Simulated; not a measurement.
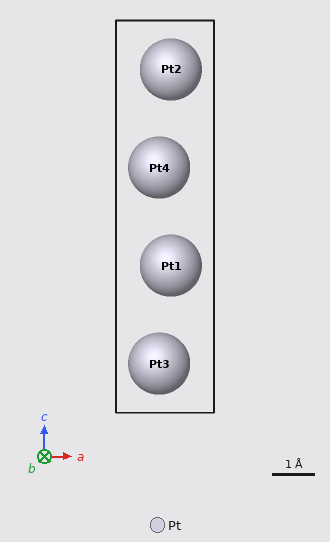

**Figure 1.** The structure as given in the input (spheres-only view of the cell of the calculation, along the b axis; atoms are numbered from 1 in the order of the input).

# Two runs on Pt

System: Pt (P2₁/m, 4 atoms in the cell).
Method of run 1: DFT PBE, scalar-relativistic, plane waves, PAW, PAW set soft_1, no spin polarisation.

The structure derives from a Materials Project entry. Text and figures count atoms from 1; the logs count them from 0 in places.

Input file, run 1:
```yaml
crystal:
  lattice:
    - [2.7585277425, 0.0, 0.0]
    - [-1.3792638713, 2.3889551021, 0.0]
    - [0.0, 0.0, 9.5613355052]
  atoms:
    - { symbol: Pt, position: [0.5597384325, 0.2550564332, 0.375] }
    - { symbol: Pt, position: [0.5597384325, 0.2550564332, 0.875] }
    - { symbol: Pt, position: [0.4402615675, 0.7449435668, 0.125] }
    - { symbol: Pt, position: [0.4402615675, 0.7449435668, 0.625] }
basis:
  ecutwfc: 420
kpoints:
  mp_grid: { grid: [18, 18, 6] }
hamiltonian:
  xc: pbe
  pseudopotentials: { kind: paw, paw: { folder: soft_1 } }
scf:
  occupations: { method: gaussian, width: 0.15 }
output:
  forces: true
  stress: true
  eigenvalues: true
```

Command:
```bash
dft run input.yaml --threads 4 --pin off --max-ram 8192MiB --backend cpu --events-out ev --progress --plain --runs-dir out
```

Hardware: 4 threads of Arm Neoverse N1, 98 GiB of memory available, shared host.

Output, shortened to warnings, some set-up lines, iterations and results (run 1):
```
Basis set: ecut = 420 eV, 1201 PW (Γ), exchange–correlation on 40×40×128 points (8 copies of the dense FFT grid, shifted against one another)
Symmetry: 8 space group operations
k-points: 656 of 1944
Initial density: superposition of atomic densities (chi_scale 0.1, normalization cell)
[...]
SCF iter   1: F=—  HF=-50100.137077 eV  |F-HF|=—  |Δ(HF+E_count)|=         —  Δρ=8.88e-2  dr2=4.58e0  ethr=3.10e-3  ⟨swp⟩=5.4  Hψ=91483  notcnv=0  defer=24
SCF iter   2: F=—  HF=-50099.073512 eV  |F-HF|=—  |Δ(HF+E_count)|=    1.06e0  Δρ=4.64e-2  dr2=1.24e0  ethr=3.10e-3  ⟨swp⟩=2.8  Hψ=50072  notcnv=0  defer=1332
SCF iter   3: F=—  HF=-50098.721310 eV  |F-HF|=—  |Δ(HF+E_count)|=   3.52e-1  Δρ=6.67e-3  dr2=1.51e-2  ethr=1.72e-3  ⟨swp⟩=2.0  Hψ=43878  notcnv=0  defer=1332
SCF iter   4: F=—  HF=-50098.722802 eV  |F-HF|=—  |Δ(HF+E_count)|=   1.49e-3  Δρ=1.11e-3  dr2=7.50e-4  ethr=2.10e-5  ⟨swp⟩=1.6  Hψ=41132  notcnv=0  defer=1319
SCF iter   5: F=—  HF=-50098.722884 eV  |F-HF|=—  |Δ(HF+E_count)|=   8.22e-5  Δρ=3.54e-4  dr2=5.46e-5  ethr=1.04e-6  ⟨swp⟩=2.1  Hψ=40552  notcnv=0  defer=1319
SCF iter   6: F=—  HF=-50098.722818 eV  |F-HF|=—  |Δ(HF+E_count)|=   6.58e-5  Δρ=5.36e-5  dr2=1.34e-6  ethr=7.59e-8  ⟨swp⟩=2.6  Hψ=51606  notcnv=0  defer=1319
SCF iter   7: F=-50098.722819 eV  HF=-50098.722819 eV  |F-HF|=1.19e-8  |Δ(HF+E_count)|=   2.50e-7  Δρ=9.32e-6  dr2=4.13e-8  ethr=1.39e-10  ⟨swp⟩=9.0  Hψ=114362  notcnv=0
SCF 1 converged in 7 iterations: F = -50098.722819 eV  dr2 = 4.13e-8
SCF converged after 7 iterations
Free energy (F): -50098.722819 eV
Harris-Foulkes:  -50098.722819 eV  (|F-HF|=1.19e-8)
Internal energy: -50098.662731 eV  (E = F + TS)
E sigma→0 (E₀):  -50098.692775 eV
Entropy (-TS):   -0.060087 eV (-15.022 meV/atom)
Fermi energy:    22.055061 eV
--- Per-component energies (eV) ---
  E_band       = -597.066492
  E_kinetic    = 2385.155456
  E_local      = -5959.199200  (includes V_loc(G=0)·N_el)
  E_nonlocal   = 814.849095
  E_hartree    = 2258.178590
  E_xc         = -928.538787
  E_vxc        = -1084.487386  (∫ρ·V_xc dr)
  E_paw        = -37935.103693  (= ΣΔE_a)
  E_vpaw       = -1269.734810  (= ΣTr[D̂ρ^β])
  E_aug_tail   = 0.004509  (compensation charges beyond the density's cutoff)
  E_ewald      = -10734.008701
  E_smearing   = -0.060087  (= −TS)
  E_closure    = 0.000000  (closes the sum)
  Σ components = -50098.722819   (vs F -50098.722819, Δ=0.00e0)
--- Forces (eV/Å), atoms counted from 1 ---
  atom   1  Pt    -0.28848554     0.20173835     0.00000000
  atom   2  Pt    -0.28848554     0.20173835     0.00000000
  atom   3  Pt     0.28848554    -0.20173835    -0.00000000
  atom   4  Pt     0.28848554    -0.20173835    -0.00000000
  max |Σ_I F_I| component: 0.00e0 eV/Å
--- Stress (GPa, compression-positive) ---
        0.090790       1.026288      -0.000000
        1.026288       0.525079       0.000000
       -0.000000       0.000000       3.050538
  P = ⅓ Tr σ = 1.2221 GPa (12.221 kbar)
```

For run 2 the input was changed thus:
```diff
-    - { symbol: Pt, position: [0.5597384325, 0.2550564332, 0.375] }
-    - { symbol: Pt, position: [0.5597384325, 0.2550564332, 0.875] }
-    - { symbol: Pt, position: [0.4402615675, 0.7449435668, 0.125] }
-    - { symbol: Pt, position: [0.4402615675, 0.7449435668, 0.625] }
+    - { symbol: Pt, position: [0.5988768826, 0.3333333333, 0.375] }
+    - { symbol: Pt, position: [0.5988768826, 0.3333333333, 0.875] }
+    - { symbol: Pt, position: [0.4011231174, 0.6666666667, 0.125] }
+    - { symbol: Pt, position: [0.4011231174, 0.6666666667, 0.625] }
```

Predict how the results change.

With the same functional and potentials, run 2 lies 20.5 meV per atom higher. The largest force goes from 0.352 to 0.299 eV/Å. The number of SCF iterations is the same.

Output, shortened to warnings, some set-up lines, iterations and results (run 2):
```
Basis set: ecut = 420 eV, 1201 PW (Γ), exchange–correlation on 40×40×128 points (8 copies of the dense FFT grid, shifted against one another)
Symmetry: 8 space group operations
k-points: 656 of 1944
Initial density: superposition of atomic densities (chi_scale 0.1, normalization cell)
[...]
SCF iter   1: F=—  HF=-50100.021124 eV  |F-HF|=—  |Δ(HF+E_count)|=         —  Δρ=8.70e-2  dr2=4.47e0  ethr=3.10e-3  ⟨swp⟩=5.4  Hψ=91564  notcnv=0  defer=21
SCF iter   2: F=—  HF=-50098.984712 eV  |F-HF|=—  |Δ(HF+E_count)|=    1.04e0  Δρ=4.56e-2  dr2=1.21e0  ethr=3.10e-3  ⟨swp⟩=2.9  Hψ=50245  notcnv=0  defer=1379
SCF iter   3: F=—  HF=-50098.639243 eV  |F-HF|=—  |Δ(HF+E_count)|=   3.45e-1  Δρ=6.59e-3  dr2=1.45e-2  ethr=1.69e-3  ⟨swp⟩=2.0  Hψ=43798  notcnv=0  defer=1379
SCF iter   4: F=—  HF=-50098.640852 eV  |F-HF|=—  |Δ(HF+E_count)|=   1.61e-3  Δρ=1.08e-3  dr2=6.96e-4  ethr=2.02e-5  ⟨swp⟩=1.6  Hψ=42958  notcnv=0  defer=1366
SCF iter   5: F=—  HF=-50098.640941 eV  |F-HF|=—  |Δ(HF+E_count)|=   8.85e-5  Δρ=3.35e-4  dr2=4.99e-5  ethr=9.66e-7  ⟨swp⟩=2.1  Hψ=40475  notcnv=0  defer=1366
SCF iter   6: F=—  HF=-50098.640878 eV  |F-HF|=—  |Δ(HF+E_count)|=   6.34e-5  Δρ=5.43e-5  dr2=1.38e-6  ethr=6.93e-8  ⟨swp⟩=2.7  Hψ=52681  notcnv=0  defer=1366
SCF iter   7: F=-50098.640878 eV  HF=-50098.640878 eV  |F-HF|=1.31e-8  |Δ(HF+E_count)|=   2.90e-7  Δρ=9.54e-6  dr2=4.46e-8  ethr=1.39e-10  ⟨swp⟩=9.0  Hψ=113994  notcnv=0
SCF 1 converged in 7 iterations: F = -50098.640878 eV  dr2 = 4.46e-8
SCF converged after 7 iterations
Free energy (F): -50098.640878 eV
Harris-Foulkes:  -50098.640878 eV  (|F-HF|=1.31e-8)
Internal energy: -50098.575254 eV  (E = F + TS)
E sigma→0 (E₀):  -50098.608066 eV
Entropy (-TS):   -0.065623 eV (-16.406 meV/atom)
Fermi energy:    22.058101 eV
--- Per-component energies (eV) ---
  E_band       = -595.826628
  E_kinetic    = 2385.223569
  E_local      = -5954.722945  (includes V_loc(G=0)·N_el)
  E_nonlocal   = 814.987383
  E_hartree    = 2256.309057
  E_xc         = -928.429339
  E_vxc        = -1084.340199  (∫ρ·V_xc dr)
  E_paw        = -37935.085066  (= ΣΔE_a)
  E_vpaw       = -1269.586291  (= ΣTr[D̂ρ^β])
  E_aug_tail   = 0.004592  (compensation charges beyond the density's cutoff)
  E_ewald      = -10736.862507
  E_smearing   = -0.065623  (= −TS)
  E_closure    = 0.000000  (closes the sum)
  Σ components = -50098.640878   (vs F -50098.640878, Δ=0.00e0)
--- Forces (eV/Å), atoms counted from 1 ---
  atom   1  Pt     0.06279759    -0.29248425    -0.00000000
  atom   2  Pt     0.06279759    -0.29248425    -0.00000000
  atom   3  Pt    -0.06279759     0.29248425     0.00000000
  atom   4  Pt    -0.06279759     0.29248425     0.00000000
  max |Σ_I F_I| component: 1.39e-17 eV/Å
--- Stress (GPa, compression-positive) ---
        1.165214      -0.696287       0.000000
       -0.696286      -0.712820       0.000000
        0.000000       0.000000       3.440484
  P = ⅓ Tr σ = 1.2976 GPa (12.976 kbar)
```

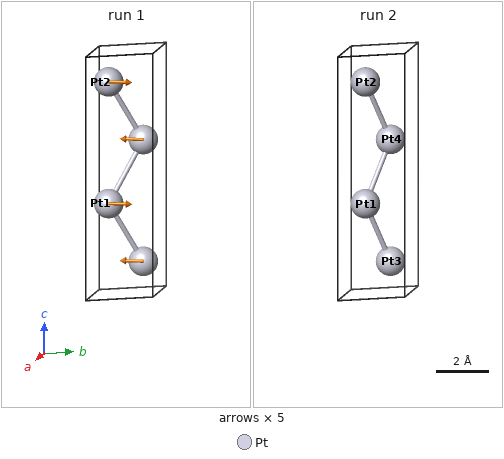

**Figure 2.** The two input geometries at one scale (ball-and-stick view of the cell of the calculation, seen slightly off an axis). The orange arrows on the first give the shifts of the atoms relative to the cell, with their mean removed, magnified 5 times. The largest moves, 0.19 Å, are those of Pt1, Pt2, Pt3 and Pt4. (The mean shift of all atoms is removed.) The cell doesn't change. Among the contacts that change: Pt1–Pt3 2.709 → 2.897 Å.

The two runs side by side:

| quantity | run 1 | run 2 |
| --- | --- | --- |
| outcome | converged | converged |
| free energy per atom (eV) | −12524.6807 | −12524.6602 |
| energy per atom, smearing taken to zero (eV) | −12524.6732 | −12524.6520 |
| gap on the mesh (eV) | 0.00 | 0.00 |
| pressure (GPa) | 1.22 | 1.30 |
| largest force (eV/Å) | 0.352 | 0.299 |
| SCF iterations | 7 | 7 |
| irreducible k-points | 656 | 656 |
| plane waves at Γ | 1201 | 1201 |
| wall time (shared host) | 33 s | 33 s |

For both runs: Spin–orbit coupling is left out, which matters for Pt.
